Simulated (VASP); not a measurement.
# SnS2 (Berndtite-2T): time-dependent DFT spectra

Wanted: excitation energies of SnS2 (Berndtite-2T) from time-dependent DFT. No run with exact exchange ended well, so the account stays semilocal. The cell is of the CdI2 type, one of the forms listed for this formula. The start is a cell from a database of measured crystal structures.

Method: LDA; plane waves and PAW (Sn_d, S), in the first sound run; inputs show where later runs differ, in VASP 6.6.1.

The database entry behind the starting cell differs from later determinations by our own check (c about 0.5 % short), so it need not match the best structure at ambient conditions.

## 1. Starting point

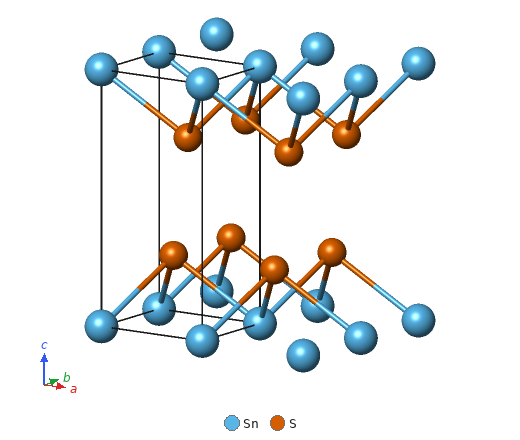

The starting structure, seen slightly off an axis (tin blue, sulfur orange). 2×2×1 cells are drawn. Bonds to atoms that aren't drawn are left out. Some periodic images of atoms are drawn too.

Coordinates:

```cif
data_structure
_symmetry_space_group_name_H-M 'P-3m1'
_symmetry_Int_Tables_number 164
_cell_length_a 3.6390
_cell_length_b 3.6390
_cell_length_c 5.8680
_cell_angle_alpha 90.000
_cell_angle_beta 90.000
_cell_angle_gamma 120.000
_cell_volume 67.30
loop_
_atom_site_label
_atom_site_type_symbol
_atom_site_symmetry_multiplicity
_atom_site_Wyckoff_symbol
_atom_site_fract_x
_atom_site_fract_y
_atom_site_fract_z
_atom_site_occupancy
Sn1 Sn 1 a 0.00000 0.00000 0.00000 1
S1 S 2 d 0.66667 0.33333 0.75000 1
```

## 2. Relaxation

The atoms are relaxed first inside the given cell, which is kept (ISIF = 2), since band edges depend on the positions.

INCAR

```
SYSTEM = SnS2
PREC = Accurate
ENCUT = 400
EDIFF = 1E-06
NELM = 100
ISMEAR = 0
SIGMA = 0.05
LREAL = .FALSE.
ALGO = Normal
GGA = CA
NBANDS = 19
LWAVE = .FALSE.
LCHARG = .FALSE.
KPAR = 4
IBRION = 2
NSW = 60
ISIF = 2
EDIFFG = -0.01
```

POSCAR

```
SnS2
1.0
    3.6390000000      0.0000000000      0.0000000000
   -1.8195000000      3.1514664444      0.0000000000
    0.0000000000      0.0000000000      5.8680000000
Sn S
1 2
Direct
    0.0000000000      0.0000000000      0.0000000000
    0.6666666667      0.3333333333      0.7500000000
    0.3333333333      0.6666666667      0.2500000000
```

KPOINTS

```
Automatic mesh
0
Gamma
7 7 4
0 0 0
```

Potentials, in the order of the species: Sn_d and S (PBE family, release 64).

Launch:

```bash
$ mpirun -np 4 vasp_std
```

The program printed:

```text
[banner, memory and clock lines left out]
running    4 mpi-ranks, on    1 nodes
 distrk:  each k-point on    1 cores,    4 groups
 distr:  one band on    1 cores,    1 groups

 POSCAR found type information on POSCAR SnS
 POSCAR found :  2 types and       3 ions
|                                                                             |
|               ----> ADVICE to this user running VASP <----                  |
|                                                                             |
|     You enforced a specific xc type in the INCAR file but a different       |
|     [... a line on the potential file left out ...]
|     I HOPE YOU KNOW WHAT YOU ARE DOING!                                     |
|                                                                             |

 LDA part: xc-table for (Slater(with rela. corr.)+CA(PZ))
 , standard interpolation
 POSCAR, INCAR and KPOINTS ok, starting setup
 FFT: planning ... GRIDC
 FFT: planning ... GRID_SOFT
 FFT: planning ... GRID
 WAVECAR not read
 entering main loop
       N       E                     dE             d eps       ncg     rms          rms(c)
DAV:   1     0.189203777441E+03    0.18920E+03   -0.10805E+04  1084   0.140E+03
DAV:   2     0.620750807280E+01   -0.18300E+03   -0.17703E+03  1148   0.353E+02
DAV:   3    -0.149099311716E+02   -0.21117E+02   -0.20762E+02  1294   0.114E+02
DAV:   4    -0.156183099538E+02   -0.70838E+00   -0.70689E+00  1301   0.220E+01
DAV:   5    -0.156367078273E+02   -0.18398E-01   -0.18396E-01  1512   0.364E+00    0.815E+00
DAV:   6    -0.151785241647E+02    0.45818E+00   -0.94340E-01  1576   0.118E+01    0.560E+00
DAV:   7    -0.151393066936E+02    0.39217E-01   -0.26087E-01  1407   0.372E+00    0.151E+00
DAV:   8    -0.151352780494E+02    0.40286E-02   -0.24982E-02  1433   0.155E+00    0.654E-01
DAV:   9    -0.151348576108E+02    0.42044E-03   -0.18679E-03  1223   0.344E-01    0.131E-01
DAV:  10    -0.151348467736E+02    0.10837E-04   -0.26083E-04  1361   0.991E-02    0.644E-02
DAV:  11    -0.151348497956E+02   -0.30220E-05   -0.18613E-05  1195   0.281E-02    0.116E-02
DAV:  12    -0.151348498556E+02   -0.60030E-07   -0.95680E-07   764   0.886E-03
   1 F= -.15134850E+02 E0= -.15134850E+02  d E =-.151348E+02
 curvature:   0.00 expect dE= 0.000E+00 dE for cont linesearch  0.000E+00
 trial: gam= 0.00000 g(F)=  0.727E-04 g(S)=  0.000E+00 ort = 0.000E+00 (trialstep = 0.100E+01)
 search vector abs. value=  0.727E-04
 bond charge predicted
       N       E                     dE             d eps       ncg     rms          rms(c)
DAV:   1    -0.151348896141E+02   -0.39819E-04   -0.37519E-03  1076   0.257E-01    0.255E-02
DAV:   2    -0.151349064272E+02   -0.16813E-04   -0.19220E-04  1249   0.790E-02    0.735E-03
DAV:   3    -0.151349059758E+02    0.45140E-06   -0.33585E-06  1291   0.135E-02
   2 F= -.15134906E+02 E0= -.15134906E+02  d E =-.561202E-04
 trial-energy change:   -0.000056  1 .order   -0.000054   -0.000073   -0.000036
 step:   1.9920(harm=  1.9920)  dis= 0.00264  next Energy=   -15.134922 (dE=-0.724E-04)
 bond charge predicted
       N       E                     dE             d eps       ncg     rms          rms(c)
DAV:   1    -0.151349085154E+02   -0.20882E-05   -0.35616E-03  1070   0.252E-01    0.250E-02
DAV:   2    -0.151349234834E+02   -0.14968E-04   -0.17476E-04  1245   0.746E-02    0.756E-03
DAV:   3    -0.151349230880E+02    0.39544E-06   -0.31693E-06  1279   0.133E-02
   3 F= -.15134923E+02 E0= -.15134923E+02  d E =-.732324E-04
 curvature:  -1.00 expect dE=-0.503E-07 dE for cont linesearch -0.503E-07
 trial: gam= 0.00000 g(F)=  0.505E-07 g(S)=  0.000E+00 ort =-0.192E-05 (trialstep = 0.120E+01)
 search vector abs. value=  0.506E-07
 reached required accuracy - stopping structural energy minimisation
```

The job ended after 4.6 s (4 MPI ranks of AMD EPYC 9R45, shared host; peak memory 0.5 GiB).

The logs omit lines about the potential files and the build; timing stands in the text.

From OUTCAR (step 2):

```text
ion  position               nearest neighbor table
   1  0.000  0.000  0.000-   2 2.56   3 2.56   2 2.56   3 2.56   2 2.56   3 2.56
   2  0.667  0.333  0.750-   1 2.56   1 2.56   1 2.56
   3  0.333  0.667  0.250-   1 2.56   1 2.56   1 2.56

  LATTYP: Found a hexagonal cell.
 ALAT       =     3.6390000000
 C/A-ratio  =     1.6125309151

 Subroutine GETGRP returns: Found 12 space group operations
 (whereof 12 operations were pure point group operations)

The static configuration has the point symmetry D_3d.

 Found     28 irreducible k-points:

   k-points           NKPTS =     28   k-points in BZ     NKDIM =     28   number of bands    NBANDS=     19

   dimension x,y,z NGX =    24 NGY =   24 NGZ =   40
   dimension x,y,z NGXF=    48 NGYF=   48 NGZF=   80

   ENCUT  =  400.0 eV  29.40 Ry    5.42 a.u.   5.93  5.93  9.57*2*pi/ulx,y,z

   NELECT =      26.0000    total number of electrons

 k-points in reciprocal lattice and weights: Automatic mesh
   0.00000000  0.00000000  0.00000000       0.005
   0.14285714  0.00000000  0.00000000       0.031
   0.28571429  0.00000000  0.00000000       0.031
   0.42857143  0.00000000  0.00000000       0.031
   0.14285714  0.14285714  0.00000000       0.031
   0.28571429  0.14285714  0.00000000       0.061
   0.42857143  0.14285714  0.00000000       0.031
   0.28571429  0.28571429  0.00000000       0.031
   0.00000000  0.00000000  0.25000000       0.010
[...]
0.42857143  0.14285714  0.50000000       0.031
   0.28571429  0.28571429  0.50000000       0.031

 average (electrostatic) potential at core
       1-101.4392       2 -85.7329       3 -85.7329

 E-fermi :   4.8108

 k-point     1 :       0.0000    0.0000    0.0000
  band No.  band energies     occupation
    ...
      9       3.9436      2.00000
     10       3.9436      2.00000
     11       4.2430      2.00000
     12       4.2430      2.00000
     13       4.6048      2.00000
     14       6.3745      0.00000
     15       8.0731      0.00000
     16       9.9116      0.00000
     17       9.9116      0.00000
     18      13.4696      0.00000
    ...

 k-point     2 :       0.1429    0.0000    0.0000
  band No.  band energies     occupation
    ...
      9       2.3438      2.00000
     10       3.3021      2.00000
     11       3.4003      2.00000
     12       4.4710      2.00000
     13       4.5839      2.00000
     14       7.3211      0.00000
     15       8.8463      0.00000
     16       9.7469      0.00000
     17      10.2995      0.00000
     18      12.6544      0.00000
    ...

 k-point     3 :       0.2857    0.0000    0.0000
  band No.  band energies     occupation
    ...
      9       0.7815      2.00000
     10       2.0703      2.00000
     11       2.5208      2.00000
     12       4.2970      2.00000
     13       4.4364      2.00000
     14       6.8760      0.00000
     15       9.1602      0.00000
     16      10.6892      0.00000
     17      10.8958      0.00000
     18      11.5769      0.00000
    ...

  Total       -0.2310339     -0.2310339     -0.3163465     -0.0000000      0.0000000      0.0000000
  in kB       -5.5004910     -5.5004910     -7.5316254     -0.0000000      0.0000000      0.0000000
  external PRESSURE =      -6.1775358 kB  Pullay stress =       0.0000000 kB

  energy-cutoff  :      400.00
  volume of cell :       67.30
      direct lattice vectors                 reciprocal lattice vectors
     3.639000000  0.000000000  0.000000000     0.274800769  0.158656298  0.000000000
    -1.819500000  3.151466444  0.000000000     0.000000000  0.317312596  0.000000000
     0.000000000  0.000000000  5.868000000     0.000000000  0.000000000  0.170415815

 POSITION                                       TOTAL-FORCE (eV/Angst)
 -----------------------------------------------------------------------------------
      0.00000      0.00000      0.00000         0.000000      0.000000      0.000000
      1.81950      1.05049      4.39836         0.000000      0.000000      0.000723
     -0.00000      2.10098      1.46964        -0.000000     -0.000000     -0.000723
 -----------------------------------------------------------------------------------
    total drift:                               -0.000000      0.000000     -0.000000

  FREE ENERGIE OF THE ION-ELECTRON SYSTEM (eV)
  ---------------------------------------------------
  free  energy   TOTEN  =       -15.1349230880 eV

  energy  without entropy=      -15.1349230880  energy(sigma->0) =      -15.13492309

 reached required accuracy - stopping structural energy minimisation

[... 3 further parts left out ...]
```

CONTCAR:

```
SnS2
   1.00000000000000
     3.6389999999999998    0.0000000000000000    0.0000000000000000
    -1.8194999999999999    3.1514664444000000    0.0000000000000000
     0.0000000000000000    0.0000000000000000    5.8680000000000003
  Sn              S
     1     2
Direct
     0.0000000000000000    0.0000000000000000    0.0000000000000000
     0.6666666667000030    0.3333333332999970    0.7495504681405866
     0.3333333332999970    0.6666666667000030    0.2504495318594134
```

The PAW data sets were made with PBE, though LDA sets exist; this is a small mismatch. The run keeps the 12 symmetry operations of its start, so it cannot find a distortion of lower symmetry.

No atom moved by 0.005 Å in the relaxation.

This step gave:

| Item | Value |
| --- | --- |
| free energy (TOTEN) | -15.13 eV |
| Fermi energy | 4.811 eV |
| pressure | -0.6178 GPa |

At LDA, with these data sets, the largest force is down to 7.2e-4 eV/Å.

## 3. Ground state at LDA

Many-body steps start from the orbitals of a self-consistent run, here LDA. A small SIGMA keeps every occupation at zero or full.

INCAR

```
SYSTEM = SnS2
PREC = Accurate
ENCUT = 300
EDIFF = 1E-08
NELM = 100
ISMEAR = 0
SIGMA = 0.01
LREAL = .FALSE.
ALGO = Normal
GGA = CA
NBANDS = 19
LORBIT = 11
LWAVE = .TRUE.
LCHARG = .FALSE.
KPAR = 4
```

POSCAR

```
SnS2
1.0
    3.6390000000      0.0000000000      0.0000000000
   -1.8195000000      3.1514664444      0.0000000000
    0.0000000000      0.0000000000      5.8680000000
Sn S
1 2
Direct
    0.0000000000      0.0000000000      0.0000000000
    0.6666666667      0.3333333333      0.7495504681
    0.3333333333      0.6666666667      0.2504495319
```

KPOINTS

```
Automatic mesh
0
Gamma
6 6 4
0 0 0
```

Launch:

```bash
$ mpirun -np 4 vasp_std
```

The program printed:

```text
[banner, memory and clock lines left out]
running    4 mpi-ranks, on    1 nodes
 distrk:  each k-point on    1 cores,    4 groups
 distr:  one band on    1 cores,    1 groups

 POSCAR found type information on POSCAR SnS
 POSCAR found :  2 types and       3 ions
 [... a notice as in an earlier step ...]

 LDA part: xc-table for (Slater(with rela. corr.)+CA(PZ))
 , standard interpolation
 POSCAR, INCAR and KPOINTS ok, starting setup
 FFT: planning ... GRIDC
 FFT: planning ... GRID_SOFT
 FFT: planning ... GRID
 WAVECAR not read
 entering main loop
       N       E                     dE             d eps       ncg     rms          rms(c)
DAV:   1     0.167672935285E+03    0.16767E+03   -0.94648E+03   944   0.114E+03
DAV:   2     0.200241984507E+01   -0.16567E+03   -0.15944E+03  1013   0.308E+02
DAV:   3    -0.151568752240E+02   -0.17159E+02   -0.16844E+02  1138   0.102E+02
DAV:   4    -0.156088470377E+02   -0.45197E+00   -0.45123E+00  1111   0.174E+01
DAV:   5    -0.156220490409E+02   -0.13202E-01   -0.13200E-01  1257   0.285E+00    0.815E+00
DAV:   6    -0.151662874053E+02    0.45576E+00   -0.92852E-01  1369   0.114E+01    0.561E+00
DAV:   7    -0.151261388476E+02    0.40149E-01   -0.25244E-01  1180   0.357E+00    0.151E+00
DAV:   8    -0.151221146257E+02    0.40242E-02   -0.23990E-02  1220   0.148E+00    0.644E-01
DAV:   9    -0.151216652571E+02    0.44937E-03   -0.18117E-03  1039   0.324E-01    0.127E-01
DAV:  10    -0.151216560166E+02    0.92405E-05   -0.25632E-04  1154   0.960E-02    0.615E-02
DAV:  11    -0.151216590126E+02   -0.29960E-05   -0.18009E-05  1016   0.268E-02    0.121E-02
DAV:  12    -0.151216590438E+02   -0.31158E-07   -0.11180E-06  1251   0.828E-03    0.636E-03
DAV:  13    -0.151216591579E+02   -0.11406E-06   -0.42297E-07  1075   0.488E-03    0.160E-03
DAV:  14    -0.151216591559E+02    0.19600E-08   -0.54977E-08  1035   0.143E-03
   1 F= -.15121659E+02 E0= -.15121659E+02  d E =-.134319E-41
 writing wavefunctions
```

The job ended after 2.8 s (4 MPI ranks; peak memory 0.44 GiB; 9.1 s of CPU time).

From OUTCAR (step 3):

```text
The static configuration has the point symmetry D_3d.

 Found     24 irreducible k-points:

   k-points           NKPTS =     24   k-points in BZ     NKDIM =     24   number of bands    NBANDS=     19

   dimension x,y,z NGX =    24 NGY =   24 NGZ =   36
   dimension x,y,z NGXF=    48 NGYF=   48 NGZF=   72

   ENCUT  =  300.0 eV  22.05 Ry    4.70 a.u.   5.14  5.14  8.29*2*pi/ulx,y,z

   NELECT =      26.0000    total number of electrons

 E-fermi :   4.6997

 k-point     1 :       0.0000    0.0000    0.0000
  band No.  band energies     occupation
    ...
      9       3.9457      2.00000
     10       3.9457      2.00000
     11       4.2462      2.00000
     12       4.2462      2.00000
     13       4.6069      2.00000
     14       6.3741      0.00000
     15       8.0747      0.00000
     16       9.9162      0.00000
     17       9.9162      0.00000
     18      13.4818      0.00000
    ...

 k-point     2 :       0.1667    0.0000    0.0000
  band No.  band energies     occupation
    ...
      9       2.0105      2.00000
     10       3.1631      2.00000
     11       3.1646      2.00000
     12       4.4857      2.00000
     13       4.5640      2.00000
     14       7.3957      0.00000
     15       8.8983      0.00000
     16       9.9593      0.00000
     17      10.4038      0.00000
     18      12.3972      0.00000
    ...

  Total       -0.3720694     -0.3720694     -0.5032480      0.0000000     -0.0000000     -0.0000000
  in kB       -8.8582848     -8.8582848    -11.9814061      0.0000000     -0.0000000     -0.0000000
  external PRESSURE =      -9.8993253 kB  Pullay stress =       0.0000000 kB

  energy-cutoff  :      300.00
  volume of cell :       67.30
      direct lattice vectors                 reciprocal lattice vectors
     3.639000000  0.000000000  0.000000000     0.274800769  0.158656298  0.000000000
    -1.819500000  3.151466444  0.000000000     0.000000000  0.317312596  0.000000000
     0.000000000  0.000000000  5.868000000     0.000000000  0.000000000  0.170415815

 POSITION                                       TOTAL-FORCE (eV/Angst)
 -----------------------------------------------------------------------------------
      0.00000      0.00000      0.00000        -0.000000      0.000000      0.000000
      1.81950      1.05049      4.39836        -0.000000      0.000000      0.001509
     -0.00000      2.10098      1.46964         0.000000     -0.000000     -0.001509
 -----------------------------------------------------------------------------------
    total drift:                                0.000000      0.000000     -0.000000

  FREE ENERGIE OF THE ION-ELECTRON SYSTEM (eV)
  ---------------------------------------------------
  free  energy   TOTEN  =       -15.1216591559 eV

  energy  without entropy=      -15.1216591559  energy(sigma->0) =      -15.12165916

 total charge
# of ion       s       p       d       tot
------------------------------------------
    1        1.030   1.078  10.152  12.260
    2        1.357   2.309   0.000   3.665
    3        1.357   2.309   0.000   3.665
--------------------------------------------------
tot          3.743   5.696  10.152  19.591

[... 3 parts as in an earlier step ...]

[... 6 further parts left out ...]
```

The gap is read on the k-mesh alone, so it is an upper bound where the band edges lie off the mesh.

A gap read on the k-mesh alone can miss the band edges.

This step gave:

```
free energy (TOTEN)            : -15.12 eV
Fermi energy                   : 4.700 eV
pressure                       : -0.9899 GPa
gap on the k-mesh              : 1.309 eV
least direct gap on the k-mesh : 1.767 eV
```

[end of part 1 of 2]

[Lines on the potential files, build, host, timing and source positions are cut from VASP's logs without a mark.]

[Logs are printed without paths, hosts, clocks, repeated set-up lines and the standing remarks that a program may print on its own settings, such as how far it seeks lower states.]

[Hosts, paths, dates, database ids (printed as entryN), source tags and the programs' standing remarks are cut or masked in the printed files.]

[Pressures printed for these runs are not shown converged in the cutoff: they can be off by several GPa and have the wrong sign.]

[In band tables of VASP the shares of atoms and orbitals are scaled to a sum of 1 inside the atoms' spheres.]
